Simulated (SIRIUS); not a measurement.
System: Tc, space group P6_3/mmc (No. 194).

Structure:
```cif
data_structure
_symmetry_space_group_name_H-M 'P 1'
_symmetry_Int_Tables_number 1
_cell_length_a 2.7400
_cell_length_b 2.7400
_cell_length_c 4.3980
_cell_angle_alpha 90.000
_cell_angle_beta 90.000
_cell_angle_gamma 120.000
_cell_volume 28.59
loop_
_atom_site_label
_atom_site_type_symbol
_atom_site_fract_x
_atom_site_fract_y
_atom_site_fract_z
_atom_site_occupancy
Tc1 Tc 0.66667 0.33333 0.75000 1
Tc2 Tc 0.33333 0.66667 0.25000 1
```

Computed with SIRIUS 7.12.0: all-electron LAPW DFT, no spin polarisation; energies at scaled volumes of the given cell, shape and fractions fixed, counted from the fit's minimum, third-order Birch-Murnaghan fit. Level: PBEsol.

- k mesh: 11×11×6
- occupations: Fermi–Dirac
- smearing width: 0.05 eV
- potentials: all electron FP LAPW
- program settings: basis apw+lo standard, gk cutoff 3.58 1/bohr, pw cutoff 20 1/bohr

Predict the energy against volume. The volume takes the values 13.44, 13.73, 14.01, 14.30, 14.58, 14.87, 15.16 Å³/atom.

A third-order Birch–Murnaghan fit gives V0 = 13.99 Å³/atom, B0 = 326 GPa and B′ = 4.3. The energy is 23.70 meV/atom at volume 13.44 Å³/atom and 85.67 meV/atom at 15.16 Å³/atom; the lowest computed point is at volume 14.01 Å³/atom (0.01 meV/atom), and no other minimum shows.

```json
{"volume (Å³/atom)": "13.44", "energy (meV/atom)": "23.70"}
{"volume (Å³/atom)": "13.73", "energy (meV/atom)": "5.33"}
{"volume (Å³/atom)": "14.01", "energy (meV/atom)": "0.01"}
{"volume (Å³/atom)": "14.30", "energy (meV/atom)": "6.58"}
{"volume (Å³/atom)": "14.58", "energy (meV/atom)": "23.77"}
{"volume (Å³/atom)": "14.87", "energy (meV/atom)": "50.47"}
{"volume (Å³/atom)": "15.16", "energy (meV/atom)": "85.67"}
```

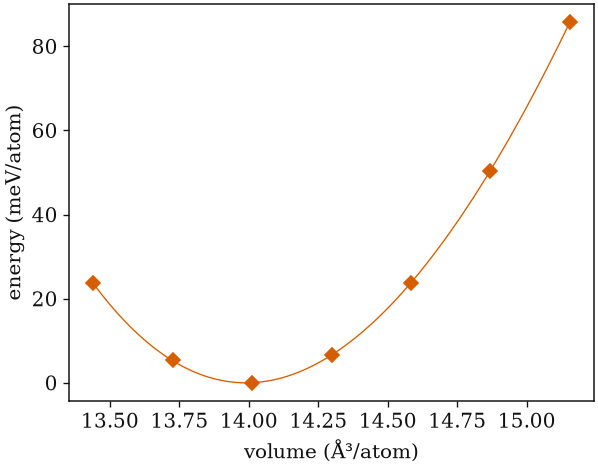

Keep in mind: shape and atomic fractions are frozen while scaling, which makes layered, chain and framework solids too stiff.

Run time: a run of the PBEsol equation of state behind this (2 atoms in its input) needed 3.9 min (wall time) on one thread of Arm Neoverse V2. The host was shared with other jobs.
